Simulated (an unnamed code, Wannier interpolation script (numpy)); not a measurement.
# Strain and the Hall conductivities of TlPb

Aim: follow the Hall conductivities of TlPb as the cell is strained.

Main program and level: unnamed code; PBE, plane waves, spinors with spin–orbit coupling; Wannier interpolation.

### Step 1. The starting structure

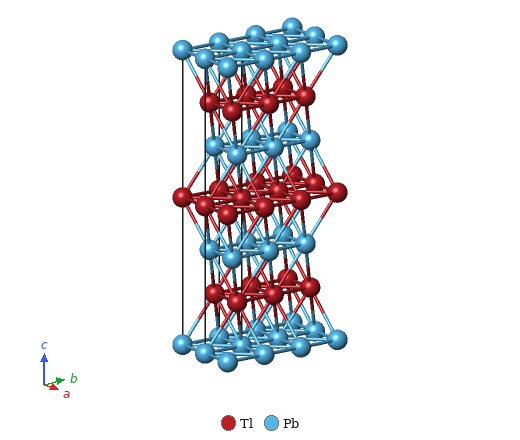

The cell as given, slightly off an axis (thallium red, lead blue). 2×3×1 cells are drawn. This picture shows the conventional cell, with its axes. Some periodic images of atoms are drawn too.

The cell is taken from the Materials Project. The cell comes from a database of computed structures and need not be a phase that has been made.

### Step 2. Self-consistent run, the unnamed code

Without spin–orbit coupling the spin Hall conductivity of a non-magnetic crystal vanishes, so the run uses two-component states. It also sets the energy scale for the windows of the Wannier step. A path through the zone is solved too, as a test for the model.

input.yaml reads:

```yaml
crystal:
  lattice:
    - [1.7431759004, 1.0064230754, 5.8132186516]
    - [-1.7431759004, 1.0064230754, 5.8132186516]
    - [0.0, -2.0128461507, 5.8132186516]
  atoms:
    - { symbol: Tl, position: [0.5, 0.5, 0.5] }
    - { symbol: Pb, position: [0.0, 0.0, 0.0] }
kpoints:
  mp_grid: { grid: [7, 7, 7] }
  band_path:
    path:
      - [0.0, 0.0, 0.0]
      - [0.5, 0.5, 0.5]
      - [0.8133514419, 0.1866485581, 0.5]
      - [0.5, -0.1866485581, 0.1866485581]
      - [0.5, 0.0, 0.0]
      - [0.0, 0.0, 0.0]
    npoints: 15
scf:
  occupations: { method: fermi_dirac, width: 0.05 }
  n_extra_bands: 11
  max_iter: 120
hamiltonian:
  xc: pbe
magnetization:
  noncollinear: true
  spin_orbit: true
output:
  write_bands: true
  eigenvalues: true
checkpoint:
  write: ck
```

Started as:

```console
dft run input.yaml --threads 4 --pin off --max-ram 9216MiB --backend cpu --events-out ev --progress --plain --runs-dir out
```

Numbers of over 12 decimals in the logs are rounded to 6 here.

Output:

```text
[...]
k-point 0: bands = [... 23 lower, 3.5847, 6.5378, 6.5378, 15.1754, 15.1754, 17.0487, 17.0487, 17.3885, ... 7 higher]
  k-point 1: bands = [... 23 lower, 3.7884, 7.0504, 7.0504, 13.4038, 13.4038, 15.4968, 15.4968, 16.0572, ... 7 higher]
  k-point 2: bands = [... 23 lower, 4.4364, 8.3869, 8.3869, 10.1378, 10.1378, 12.4814, 12.4814, 14.5280, ... 7 higher]
  k-point 43: bands = [... 23 lower, 2.0104, 11.1423, 11.1423, 12.0573, 12.0573, 13.8364, 13.8364, 15.5274, ... 7 higher]
[key lines of the parts left out:]
SCF converged after 8 iterations
Magnetization: |M| = 0.0000 μB,  M = (+0.0000, +0.0000, +0.0000) μB
Free energy (F): -23425.113143 eV
Fermi energy:    10.034141 eV
```

The job ended after 5.2 s (4 threads of AMD EPYC 9R14 (Zen 4), shared host; peak memory 0.67 GiB; 19 s of CPU time).

This step gave:

| Item | Value |
| --- | --- |
| Fermi energy | 10.03 eV |

The run, held to time reversal, converged; its Fermi energy lies at 10.03 eV on this program's zero.

### Step 3. The Wannier set

Hall sums need up to millions of k-points, far too many to solve directly. Wannier functions carry the Hamiltonian from a coarse mesh to any point. States in the frozen window are kept exactly on the mesh, and the wide outer window gives the s and p orbitals states to project on.

Trial orbitals: Tl 6s, Tl 6p, Tl 5d, Pb 6s, Pb 6p and Pb 5d (36 spinor functions). The windows are counted from the Fermi energy of the run before: outer to 14.9 eV above it, frozen to 3.0 eV.

input.yaml, the sections that differ from step 2:

```yaml
kpoints:
  mp_grid: { grid: [7, 7, 7] }
checkpoint:
  read: ck
output:
  wannier:
    kmesh: [5, 5, 5]
    projections:
      - { species: Tl, l: s, shell: 6 }
      - { species: Tl, l: p, shell: 6 }
      - { species: Tl, l: d, shell: 5 }
      - { species: Pb, l: s, shell: 6 }
      - { species: Pb, l: p, shell: 6 }
      - { species: Pb, l: d, shell: 5 }
    seedname: w
    disentanglement: { window: [-9.27, 24.94], frozen_window: [-9.27, 13.03] }
# crystal, scf, hamiltonian, magnetization: as in step 2
```

Output:

```text
[...]
Crystal: 2 atoms, lattice volume = 61.191 Å³
Basis set: ecut = 420 eV, 1207 PW (Γ), FFT grids on a1−a3, a2−a3, a3
Bands: 38, of which v1, the nominal top of the filled ones, is band 27 counted from 1 (26 counted from 0)
Symmetry: 12 space group operations + 12 with time reversal
[...]
k-points: 44 of 343
[...]
k-point 0: bands = [... 23 lower, 3.5847, 6.5378, 6.5378, 15.1754, 15.1754, 17.0487, 17.0487, 17.3886, ... 7 higher]
  k-point 1: bands = [... 23 lower, 3.7885, 7.0505, 7.0505, 13.4038, 13.4038, 15.4969, 15.4969, 16.0572, ... 7 higher]
  k-point 2: bands = [... 23 lower, 4.4365, 8.3870, 8.3870, 10.1378, 10.1378, 12.4815, 12.4815, 14.5280, ... 7 higher]
  k-point 43: bands = [... 23 lower, 2.0104, 11.1423, 11.1423, 12.0573, 12.0573, 13.8364, 13.8364, 15.5274, ... 7 higher]
[key lines of the parts left out:]
SCF converged after 3 iterations
Magnetization: |M| = 0.0000 μB,  M = (+0.0000, +0.0000, +0.0000) μB
Free energy (F): -23425.113144 eV
Fermi energy:    10.034168 eV
```

It took 9.7 s on 4 threads; peak memory 0.88 GiB; 32 s of CPU time.

The run wrote the overlaps, projections and energies for the next step.

### Step 4. Interpolation on dense meshes

Now the model is summed over the zone. Several meshes show the convergence; the finer ones use the symmetry of the state to skip equivalent points.

A script picks the subspace from the projections, lowers the spread by a short descent, and takes spin and orbital operators from the orthonormalised projections. Pairs of states closer than 0.02 eV are damped in the spin and orbital sums (the key broadening serves the optics alone). Meshes are rounded to multiples of the Wannier mesh, and the results are averaged over the point group, which imposes its zeros and equalities. The tops of the windows are set anew from the energies on the Wannier mesh. 

berry.in reads:

```
seed = w
model = projections
fermi_energy = 10.03414
temperature = 100
threads = 4
electrons = 27
meshes = 20 20 20  40 40 40  60 60 60
reduce_mesh = true
outer_window = -9.27 24.86
frozen_window = -9.27 13.03
subspace_iterations = 15
spread_steps = 150
start = atomic
broadening = 0.1
bands_file = bands.tsv
path = 0 0 0  0.5 0.5 0.5  0.81335144 0.18664856 0.5  0.5 -0.18664856 0.18664856  0.5 0 0  0 0 0
check_window = 1.5
```

Started as:

```console
python berry.py berry.in
```

Output:

```text
Wannier interpolation of Berry-phase quantities

 bands 56, functions 36, k-points 125 (5 5 5), neighbours 8
 states in the outer window: 44 to 54; frozen: 26 to 34
 subspace: Omega_I = 37.7486 A^2 after 15 iterations; least singular value of the projections 3.57e-01; spread descent 47 steps; share on the trial orbitals 0.9953
 total spread 54.4474 A^2
   n      centre (A)                     spread (A^2)
   1    0.0000    0.0000    8.7198     1.7160
   2    0.0000    0.0000    8.7198     1.7160
   3    0.0000    0.0000    8.7198     3.2984
   4    0.0000    0.0000    8.7198     3.2984
   5    0.0000    0.0000    8.7198     3.0183
   6    0.0000    0.0000    8.7198     3.0183
[...]
sums are averaged over 24 operations of the point group (12 with time reversal)
 Fermi level of the model for 27 electrons at 100 K: 9.9704 eV (-64 meV from the typed one)

 bands on the path within 1.5 eV of the Fermi level: miss against the run's own, r.m.s. 159.8 meV, largest 259 meV (484 levels)
 model ready after 11 s

 anomalous Hall conductivity at the Fermi level (S/cm)
   mesh            T = 0: yz          zx          xy    |  T: yz          zx          xy       seconds   points summed
   20   20   20          0.0         0.0         0.0  |         0.0         0.0         0.0       4.0      8000
   40   40   40          0.0         0.0         0.0  |         0.0         0.0         0.0       4.1      8125
   60   60   60          0.0         0.0         0.0  |         0.0         0.0         0.0      11.5     23625
 mesh 20 20 20: spin Hall z:xy x:yz y:zx    -145.3    -285.3    -202.7; orbital    1218.7    1677.9    1683.8; Nernst   0.000   0.000   0.000
 mesh 40 40 40: spin Hall z:xy x:yz y:zx    -118.8    -291.5    -203.1; orbital    1228.8    1679.2    1682.2; Nernst   0.000   0.000   0.000
 mesh 60 60 60: spin Hall z:xy x:yz y:zx    -121.1    -297.7    -207.8; orbital    1224.5    1681.8    1684.9; Nernst   0.000   0.000   0.000
 largest part removed by the averaging on the shifted mesh 20 20 20 (noise of model and mesh): ahc 0, shc 9, ohc 12

 at the Fermi level, T = 100 K: states below 27.000, density of states 1.017 /eV a cell
[...]
plasma energies xx yy zz (eV):    7.038    7.038    6.928
[...]
spin Hall conductivity ((hbar/e) S/cm); rows current, columns field
   x       -12.9        0.0        0.0
             0.0       12.9     -297.7
             0.0      207.8        0.0
   y         0.0       12.9      297.7
            12.9        0.0        0.0
          -207.8        0.0        0.0
   z         0.0     -121.1        0.0
           121.1        0.0        0.0
             0.0        0.0        0.0
 orbital (atom-centred) Hall conductivity ((hbar/e) S/cm); rows current, columns field
   x       112.7        0.0        0.0
             0.0     -112.7     1681.8
             0.0    -1684.9        0.0
   y         0.0     -112.7    -1681.8
          -112.7        0.0        0.0
          1684.9        0.0        0.0
   z         0.0     1224.5        0.0
         -1224.5        0.0        0.0
             0.0        0.0        0.0
[...]
done after 31 s
```

Run time: 31 s. Hardware: 4 threads; peak memory 0.5 GiB; 96 s of CPU time.

The model misses the run's bands near the Fermi energy by more than 50 meV r.m.s. or 400 meV, so its sums are not taken as properties.

Numbers from this step:

| Quantity | Value |
| --- | --- |
| least singular value of the projections | 0.3570 |
| miss along the path near the Fermi energy, r.m.s. | 0.1598 eV |
| miss along the path near the Fermi energy, largest | 0.2586 eV |

### Step 5. Self-consistent run, the unnamed code

The cell is changed (volume strain -0.030, counted from the unstrained cell), and the chain is run anew.

The cell differs from the one that the last finished run ended in (a 6.152 → 6.090 Å, b 6.152 → 6.090 Å, c 6.152 → 6.090 Å).

input.yaml, the sections that differ from step 3:

```yaml
crystal:
  lattice:
    - [1.72556686, 0.99625649, 5.75449526]
    - [-1.72556686, 0.99625649, 5.75449526]
    - [0.0, -1.99251298, 5.75449526]
  atoms:
    - { symbol: Tl, position: [0.5, 0.5, 0.5] }
    - { symbol: Pb, position: [0.0, 0.0, 0.0] }
kpoints:
  mp_grid: { grid: [7, 7, 7] }
  band_path:
    path:
      - [0.0, 0.0, 0.0]
      - [0.5, 0.5, 0.5]
      - [0.813351442, 0.186648558, 0.5]
      - [0.5000000002, -0.1866485583, 0.1866485581]
      - [0.5, -2.0e-10, 1.0e-10]
      - [0.0, 0.0, 0.0]
    npoints: 15
output:
  write_bands: true
  eigenvalues: true
checkpoint:
  write: ck
# scf, hamiltonian, magnetization: as in step 3
```

Started as:

```console
dft run input.yaml --threads 4 --pin off --max-ram 9216MiB --backend cpu --events-out ev --progress --plain --runs-dir out
```

Output:

```text
[...]
Crystal: 2 atoms, lattice volume = 59.356 Å³
Basis set: ecut = 420 eV, 1147 PW (Γ), FFT grids on a1−a3, a2−a3, a3
Bands: 38, of which v1, the nominal top of the filled ones, is band 27 counted from 1 (26 counted from 0)
Symmetry: 12 space group operations + 12 with time reversal
[...]
k-points: 44 of 343
[...]
k-point 0: bands = [... 23 lower, 3.9917, 6.8330, 6.8330, 15.8028, 15.8028, 17.6936, 17.6936, 18.0314, ... 7 higher]
  k-point 1: bands = [... 23 lower, 4.1935, 7.3695, 7.3695, 13.9625, 13.9625, 16.1015, 16.1015, 16.6649, ... 7 higher]
  k-point 2: bands = [... 23 lower, 4.8539, 8.7656, 8.7656, 10.5744, 10.5744, 13.0017, 13.0017, 15.0927, ... 7 higher]
  k-point 43: bands = [... 23 lower, 2.2886, 11.6478, 11.6478, 12.5673, 12.5673, 14.3794, 14.3794, 16.1143, ... 7 higher]
[key lines of the parts left out:]
SCF converged after 8 iterations
Magnetization: |M| = 0.0000 μB,  M = (+0.0000, +0.0000, +0.0000) μB
Free energy (F): -23425.094952 eV
Fermi energy:    10.479252 eV
```

The job ended after 5.1 s (4 threads; peak memory 0.66 GiB; 19 s of CPU time).

Numbers from this step:

- Fermi energy: 10.48 eV

The run, held to time reversal, converged; its Fermi energy lies at 10.48 eV on this program's zero.

### Step 6. Wannier functions

The Wannier step is made anew for this run.

Trial orbitals: Tl 6s, Tl 6p, Tl 5d, Pb 6s, Pb 6p and Pb 5d (36 spinor functions). The windows are counted from the Fermi energy of the run before: outer to 15.0 eV above it, frozen to 3.0 eV.

input.yaml, the sections that differ from step 5:

```yaml
kpoints:
  mp_grid: { grid: [7, 7, 7] }
checkpoint:
  read: ck
output:
  wannier:
    kmesh: [5, 5, 5]
    projections:
      - { species: Tl, l: s, shell: 6 }
      - { species: Tl, l: p, shell: 6 }
      - { species: Tl, l: d, shell: 5 }
      - { species: Pb, l: s, shell: 6 }
      - { species: Pb, l: p, shell: 6 }
      - { species: Pb, l: d, shell: 5 }
    seedname: w
    disentanglement: { window: [-8.85, 25.44], frozen_window: [-8.85, 13.48] }
# crystal, scf, hamiltonian, magnetization: as in step 5
```

Output:

```text
[...]
Crystal: 2 atoms, lattice volume = 59.356 Å³
Basis set: ecut = 420 eV, 1147 PW (Γ), FFT grids on a1−a3, a2−a3, a3
Bands: 38, of which v1, the nominal top of the filled ones, is band 27 counted from 1 (26 counted from 0)
Symmetry: 12 space group operations + 12 with time reversal
[...]
k-points: 44 of 343
[...]
k-point 0: bands = [... 23 lower, 3.9917, 6.8330, 6.8330, 15.8029, 15.8029, 17.6936, 17.6936, 18.0314, ... 7 higher]
  k-point 1: bands = [... 23 lower, 4.1936, 7.3696, 7.3696, 13.9625, 13.9625, 16.1016, 16.1016, 16.6650, ... 7 higher]
  k-point 2: bands = [... 23 lower, 4.8539, 8.7656, 8.7656, 10.5744, 10.5744, 13.0017, 13.0017, 15.0927, ... 7 higher]
  k-point 43: bands = [... 23 lower, 2.2887, 11.6478, 11.6478, 12.5673, 12.5673, 14.3795, 14.3795, 16.1143, ... 7 higher]
[key lines of the parts left out:]
SCF converged after 3 iterations
Magnetization: |M| = 0.0000 μB,  M = (+0.0000, +0.0000, +0.0000) μB
Free energy (F): -23425.094952 eV
Fermi energy:    10.479277 eV
```

Wall time 9.6 s (4 threads); peak memory 0.88 GiB; 32 s of CPU time.

The run wrote the overlaps, projections and energies for the next step.

### Step 7. Interpolation on dense meshes

The script again builds its own model from the overlaps and sums it.

berry.in reads:

```
seed = w
model = projections
fermi_energy = 10.47925
temperature = 100
threads = 4
electrons = 27
meshes = 20 20 20  40 40 40  60 60 60
reduce_mesh = true
outer_window = -8.85 24.77
frozen_window = -8.85 13.48
subspace_iterations = 15
spread_steps = 150
start = atomic
broadening = 0.05
bands_file = bands.tsv
path = 0 0 0  0.5 0.5 0.5  0.81335144 0.18664856 0.5  0.5 -0.18664856 0.18664856  0.5 -2e-10 1e-10  0 0 0
check_window = 1.5
```

Started as:

```console
python berry.py berry.in
```

Output:

```text
Wannier interpolation of Berry-phase quantities

 bands 54, functions 36, k-points 125 (5 5 5), neighbours 8
 states in the outer window: 44 to 52; frozen: 26 to 34
 subspace: Omega_I = 37.7664 A^2 after 15 iterations; least singular value of the projections 3.44e-01; spread descent 58 steps; share on the trial orbitals 0.9956
 total spread 54.4733 A^2
   n      centre (A)                     spread (A^2)
   1    0.0000    0.0000    8.6317     1.7118
   2    0.0000    0.0000    8.6317     1.7118
   3    0.0000    0.0000    8.6317     3.2971
   4    0.0000    0.0000    8.6317     3.2971
   5    0.0000    0.0000    8.6317     3.0273
   6    0.0000    0.0000    8.6317     3.0273
[...]
sums are averaged over 24 operations of the point group (12 with time reversal)
 Fermi level of the model for 27 electrons at 100 K: 10.4089 eV (-70 meV from the typed one)

 bands on the path within 1.5 eV of the Fermi level: miss against the run's own, r.m.s. 164.1 meV, largest 259 meV (450 levels)
 model ready after 13 s

 anomalous Hall conductivity at the Fermi level (S/cm)
   mesh            T = 0: yz          zx          xy    |  T: yz          zx          xy       seconds   points summed
   20   20   20          0.0         0.0         0.0  |         0.0         0.0         0.0       4.0      8000
   40   40   40          0.0         0.0         0.0  |         0.0         0.0         0.0       4.0      8125
   60   60   60          0.0         0.0         0.0  |         0.0         0.0         0.0      10.5     23625
 mesh 20 20 20: spin Hall z:xy x:yz y:zx    -161.3    -253.3    -185.9; orbital    1238.4    1695.6    1721.8; Nernst   0.000   0.000   0.000
 mesh 40 40 40: spin Hall z:xy x:yz y:zx    -142.7    -258.7    -188.5; orbital    1254.1    1702.3    1719.5; Nernst   0.000   0.000   0.000
 mesh 60 60 60: spin Hall z:xy x:yz y:zx    -144.3    -265.0    -192.7; orbital    1252.6    1701.4    1724.2; Nernst   0.000   0.000   0.000
 largest part removed by the averaging on the shifted mesh 20 20 20 (noise of model and mesh): ahc 0, shc 8, ohc 10

 at the Fermi level, T = 100 K: states below 26.998, density of states 0.963 /eV a cell
[...]
plasma energies xx yy zz (eV):    7.097    7.097    6.973
[...]
spin Hall conductivity ((hbar/e) S/cm); rows current, columns field
   x        -4.9        0.0        0.0
             0.0        4.9     -265.0
             0.0      192.7        0.0
   y         0.0        4.9      265.0
             4.9        0.0        0.0
          -192.7        0.0        0.0
   z         0.0     -144.3        0.0
           144.3        0.0        0.0
             0.0        0.0        0.0
 orbital (atom-centred) Hall conductivity ((hbar/e) S/cm); rows current, columns field
   x       109.2        0.0        0.0
             0.0     -109.2     1701.4
             0.0    -1724.2        0.0
   y         0.0     -109.2    -1701.4
          -109.2        0.0        0.0
          1724.2        0.0        0.0
   z         0.0     1252.6        0.0
         -1252.6        0.0        0.0
             0.0        0.0        0.0
[...]
done after 31 s
```

Wall time 32 s (4 threads); peak memory 0.54 GiB.

The model misses the run's bands near the Fermi energy by more than 50 meV r.m.s. or 400 meV, so its sums are not taken as properties.

Read from the output:

```yaml
least_singular_value_of_the_projections: 0.3437
miss_along_the_path_near_the_fermi_energy_r_m_s: 0.1641 eV
miss_along_the_path_near_the_fermi_energy_largest: 0.2595 eV
```

### Step 8. The state with spin–orbit coupling, the unnamed code

The cell is changed (axial strain +0.080, counted from the unstrained cell), and the chain is run anew.

The cell differs from the one that the last finished run ended in (a 6.090 → 6.570 Å, b 6.090 → 6.570 Å, c 6.090 → 6.570 Å, α 32.9 → 29.6°, β 32.9 → 29.6°, γ 32.9 → 29.6°).

input.yaml, the sections that differ from step 6:

```yaml
crystal:
  lattice:
    - [1.67737179, 0.96843106, 6.27827614]
    - [-1.67737179, 0.96843106, 6.27827614]
    - [0.0, -1.93686211, 6.27827614]
  atoms:
    - { symbol: Tl, position: [0.5, 0.5, 0.5] }
    - { symbol: Pb, position: [0.0, 0.0, 0.0] }
kpoints:
  mp_grid: { grid: [7, 7, 7] }
  band_path:
    path:
      - [0.0, 0.0, 0.0]
      - [0.5, 0.5, 0.5]
      - [0.8174710634, 0.1825289366, 0.5]
      - [0.4999999997, -0.1825289361, 0.1825289364]
      - [0.5000000002, 6.0e-10, 1.0e-10]
      - [0.0, 0.0, 0.0]
    npoints: 15
output:
  write_bands: true
  eigenvalues: true
checkpoint:
  write: ck
# scf, hamiltonian, magnetization: as in step 6
```

Started as:

```console
dft run input.yaml --threads 4 --pin off --max-ram 9216MiB --backend cpu --events-out ev --progress --plain --runs-dir out
```

Output:

```text
[...]
Crystal: 2 atoms, lattice volume = 61.191 Å³
Basis set: ecut = 420 eV, 1209 PW (Γ), FFT grids on a1−a3, a2−a3, a3
Bands: 38, of which v1, the nominal top of the filled ones, is band 27 counted from 1 (26 counted from 0)
Symmetry: 12 space group operations + 12 with time reversal
[...]
k-points: 44 of 343
[...]
k-point 0: bands = [... 23 lower, 2.7115, 6.3321, 6.3321, 15.2174, 15.2174, 16.8816, 16.8816, 18.7198, ... 7 higher]
  k-point 1: bands = [... 23 lower, 2.9896, 6.8480, 6.8480, 14.1309, 14.1309, 15.5276, 15.5276, 17.0250, ... 7 higher]
  k-point 2: bands = [... 23 lower, 3.9140, 8.2395, 8.2395, 10.4599, 10.4599, 12.7198, 12.7198, 15.0896, ... 7 higher]
  k-point 43: bands = [... 23 lower, 1.8379, 10.1500, 10.1500, 11.0440, 11.0440, 14.4376, 14.4376, 16.4447, ... 7 higher]
[key lines of the parts left out:]
SCF converged after 8 iterations
Magnetization: |M| = 0.0000 μB,  M = (+0.0000, +0.0000, +0.0000) μB
Free energy (F): -23425.046150 eV
Fermi energy:    10.057148 eV
```

It took 5.3 s on 4 threads; peak memory 0.67 GiB; 20 s of CPU time.

This step gave:

```yaml
fermi_energy: 10.06 eV
```

The run, held to time reversal, converged; its Fermi energy lies at 10.06 eV on this program's zero.

(Part 1 of 2 ends here.)

[Logs and program files are shortened in this print: banners, set-up blocks, solver, clock and traceback lines can be left out without a mark of their own.]

[Logs are printed without paths, hosts, clocks, repeated set-up lines and the standing remarks that a program may print on its own settings, such as how far it seeks lower states.]

[Hosts, paths, dates, database ids (printed as entryN), source tags and the programs' standing remarks are cut or masked in the printed files.]

[Where a cell is said to come from a database of computed structures, the database is the Materials Project.]

[Lattice constants of own cells that a recipe calls measured were typed without a cited source.]
